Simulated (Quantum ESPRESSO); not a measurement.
# Infrared lines of NaF

Villiaumite (NaF, space group Fm3̄m, No. 225), a = 4.502 Å. Zone-centre modes computed with LDA in Quantum ESPRESSO (a plane-wave cutoff of 1320 eV and 8 × 8 × 8 k-points), at the computed lattice constants. Each line is drawn with a width of 8 cm⁻¹, chosen for the plot; the lines are those of transverse modes, and the longitudinal ones of polar modes lie higher.

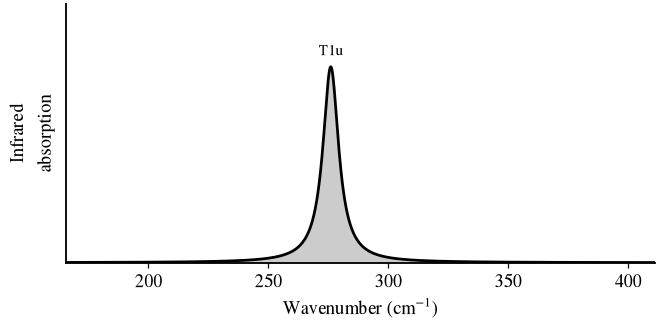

With two atoms in the primitive cell there are 3 optical modes. The two transverse ones lie at 276.1 cm⁻¹; the longitudinal one is lifted by its electric field.

Measured cost of this study's runs, whether or not they are used above (LDA, NaF, 2 atoms, k-mesh 8×8×8, cutoff 97 Ry), on shared hosts:

| program | run | hardware | wall time |
| --- | --- | --- | --- |
| Quantum ESPRESSO's pw.x | SCF | 4 MPI ranks of Arm Neoverse V1 | 4.1 s |
| Quantum ESPRESSO's ph.x | phonons by linear response | 4 MPI ranks of Arm Neoverse V1 | 66 s |
| Quantum ESPRESSO's dynmat.x | zone-centre modes, IR and Raman | 1 thread of Arm Neoverse V1 | 0.44 s |

Each time is that of one step. Some steps read the files of earlier runs, which need not all be listed here.

[This study's Quantum ESPRESSO runs used version 7.5.]
